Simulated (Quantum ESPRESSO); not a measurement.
**AlN (F-43m): a worked LO-TO splitting**

How high does the longitudinal optical mode of AlN (F-43m) lie, given the transverse one, the Born charge and ε∞?

Calculated with Quantum ESPRESSO 7.5; DFT PBE, scalar-relativistic, plane waves, GBRV ultrasoft pseudopotentials.

### 1. The relaxed structure

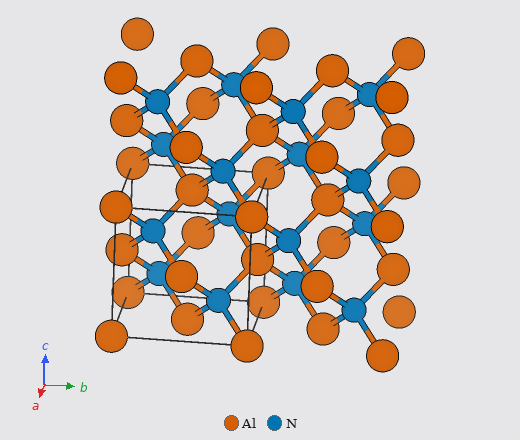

Start, viewed slightly off an axis; aluminium orange, nitrogen blue. 1×2×2 cells are drawn. This picture shows the conventional cell, with its axes. Bonds to atoms that aren't drawn are left out. Some periodic images of atoms are drawn too.

This is the cell after its relaxation at this level of theory, not the database cell from which that began.

### 2. What the response run gave

A linear-response run on the relaxed cell, with the response to an electric field; only its zone-centre results are used. Cutoff 55 Ry, k mesh 8×8×8.

The log of the run:

```text
[banners, grids, parts of the stress and lines that vanish by symmetry left out]
Program PHONON v.7.5
     Reading xml data from directory:

[...]
Exchange-correlation= PBE
                           (   1   4   3   4   0   0   0)
[...]
kinetic-energy cut-off    =      55.0000  Ry
     charge density cut-off    =     440.0000  Ry
     convergence threshold     =      1.0E-18
[...]
Exchange-correlation= PBE
                           (   1   4   3   4   0   0   0)
[...]
q = (   0.0000000   0.0000000   0.0000000 )
     25 Sym.Ops. (with q -> -q+G )
     G cutoff =  772.8454  (  22419 G-vectors)     FFT grid: ( 40, 40, 40)
     G cutoff =  386.4227  (   7823 G-vectors)  smooth grid: ( 27, 27, 27)
     number of k points=    29
[...]
Mode symmetry, T_d (-43m)  point group:
[...]
Dielectric constant
[...]
End of electric fields calculation
          Dielectric constant in cartesian axis
          (       4.649352542       0.000000000      -0.000000000 )
          (       0.000000000       4.649352542      -0.000000000 )
          (      -0.000000000      -0.000000000       4.649352542 )
          Effective charges (d Force / dE) in cartesian axis without acoustic sum rule applied (asr)
           atom    1  Al    Mean Z*:        2.55333
      Ex  (        2.55333        0.00000       -0.00000 )
      Ey  (        0.00000        2.55333        0.00000 )
      Ez  (       -0.00000        0.00000        2.55333 )
           atom    2  N     Mean Z*:       -2.55805
      Ex  (       -2.55805        0.00000       -0.00000 )
      Ey  (        0.00000       -2.55805        0.00000 )
      Ez  (       -0.00000        0.00000       -2.55805 )
          Effective charges Sum: Mean:       -0.00472
[...]
Effective charges (d Force / dE) in cartesian axis with asr applied:
           atom    1  Al    Mean Z*:        2.55569
[...]
atom    2  N     Mean Z*:       -2.55569
[...]
Representation #   1 modes #   1   2   3
[...]
End of self-consistent calculation
     Convergence has been achieved
     Representation #   2 modes #   4   5   6
[...]
End of self-consistent calculation
     Convergence has been achieved
[...]
Dielectric constant in cartesian axis
          (       4.649352542       0.000000000      -0.000000000 )
          (       0.000000000       4.649352542      -0.000000000 )
          (      -0.000000000      -0.000000000       4.649352542 )
          Effective charges (d Force / dE) in cartesian axis without acoustic sum rule applied (asr)
           atom    1  Al    Mean Z*:        2.55333
      Ex  (        2.55333        0.00000       -0.00000 )
      Ey  (        0.00000        2.55333        0.00000 )
      Ez  (       -0.00000        0.00000        2.55333 )
           atom    2  N     Mean Z*:       -2.55805
      Ex  (       -2.55805        0.00000       -0.00000 )
      Ey  (        0.00000       -2.55805        0.00000 )
      Ez  (       -0.00000        0.00000       -2.55805 )
          Effective charges Sum: Mean:       -0.00472
[...]
Effective charges (d Force / dE) in cartesian axis with asr applied:
           atom    1  Al    Mean Z*:        2.55569
[...]
atom    2  N     Mean Z*:       -2.55569
[...]
q = (    0.000000000   0.000000000   0.000000000 )
[...]
freq (    1) =      -0.149464 [THz] =      -4.985581 [cm-1]
     freq (    2) =      -0.149464 [THz] =      -4.985581 [cm-1]
     freq (    3) =      -0.149464 [THz] =      -4.985581 [cm-1]
     freq (    4) =      19.054497 [THz] =     635.589621 [cm-1]
     freq (    5) =      19.054497 [THz] =     635.589621 [cm-1]
     freq (    6) =      19.054497 [THz] =     635.589621 [cm-1]
[...]
Mode symmetry, T_d (-43m)  point group:
     freq (   1-   3) =         -5.0  [cm-1]   --> T_2  G_15 P_4   I+R
     freq (   4-   6) =        635.6  [cm-1]   --> T_2  G_15 P_4   I+R

   JOB DONE.
```

```csv
quantity,value
cell volume Ω (Å³),21.392
mass of Al (u),26.982
mass of N (u),14.007
"Born charge of Al, raw (e)",2.553
"Born charge of N, raw (e)",-2.558
ε∞,4.649
ω(TO) after the sum rule (cm⁻¹),635.6
```

### 3. The calculation

The charges must sum to zero over the cell; taking off their mean, -0.002 e, leaves Z* = 2.556 e on Al. In the polar mode Al moves against N, so the reduced mass is μ = 26.98 × 14.01 / 40.99 = 9.220 u.

A longitudinal wave builds up a field that adds to the restoring force: ω(LO)² = ω(TO)² + 4π Z*² / (μ Ω ε∞), in Hartree atomic units. With μ = 16808 electron masses and Ω = 144.36 bohr³ the second term is 7.2756e-06 Ha², or 350458 cm⁻² (1 Ha = 219474.6 cm⁻¹).

So ω(LO) = √(404000 + 350458) = 868.6 cm⁻¹, and by the Lyddane-Sachs-Teller relation ε₀ = ε∞ (ω(LO)/ω(TO))² = 8.68.

### 4. Check against the program

The analysis program adds the same non-analytic term to the full matrix, here for q along (1 0 0).

The log of the run:

```text
[banner, memory and clock lines left out]
Program DYNMAT v.7.5

     Reading Dynamical Matrix from file g.dyn
     ...Force constants read
     ...epsilon and Z* read

     Polarizability (A^3 units)
     multiply by 0.451172 for Clausius-Mossotti correction
         6.212250    0.000000   -0.000000
         0.000000    6.212250   -0.000000
        -0.000000   -0.000000    6.212250

     IR activities are in (D/A)^2/amu units

# mode   [cm-1]    [THz]      IR
    1     -0.00   -0.0000    0.0000
    2      0.00    0.0000    0.0000
    3      0.00    0.0000    0.0000
    4    635.61   19.0550   16.3432
    5    635.61   19.0550   16.3432
    6    868.60   26.0400   16.3432
```

ε₀ comes from the program's run without a direction of q.

```csv
quantity,by hand,program
ω(LO) (cm⁻¹),868.6,868.6
ε₀,8.68,8.68
```

### 5. Results

| Item | Value |
| --- | --- |
| TO mode | 635.6 cm⁻¹ |
| LO mode | 868.6 cm⁻¹ |
| static dielectric constant | 8.683 |

**Reading.** The LO mode of AlN (F-43m) lies at 869 cm⁻¹, 233 cm⁻¹ above the TO mode; the formula meets the program within 0.1 cm⁻¹, as it must for a cubic crystal with one polar mode. ω(LO)² − ω(TO)² goes with Z*²/ε∞: an error of 5 % in ε∞ would move the LO mode by 9.7 cm⁻¹, and semilocal functionals tend to overestimate ε∞. These are harmonic values at zero temperature, at the volume of this functional, for the structure held cubic; stability elsewhere in the zone is no part of this calculation.

Measured cost of this study's runs, whether or not they are used above (PBE, AlN, 2 atoms, k-mesh 8×8×8, cutoff 55 Ry), on shared hosts:

| program | run | hardware | runs | wall time |
| --- | --- | --- | --- | --- |
| Quantum ESPRESSO's pw.x | SCF | 4 MPI ranks of Arm Neoverse V1 | 1 | 3.1 s |
| Quantum ESPRESSO's ph.x | phonons by linear response | 4 MPI ranks of Arm Neoverse V1 | 1 | 20 s |
| Quantum ESPRESSO's dynmat.x | zone-centre modes, IR and Raman | 1 thread of Arm Neoverse V1 | 2 | 0.45 to 0.46 s each |

Each time is that of one step. Some steps read the files of earlier runs, which need not all be listed here.

[Host names and launcher messages were left out of these logs when they were recorded.]

[Logs are printed without paths, hosts, clocks, repeated set-up lines and the standing remarks that a program may print on its own settings, such as how far it seeks lower states.]

[Hosts, paths, dates, database ids (printed as entryN), source tags and the programs' standing remarks are cut or masked in the printed files.]
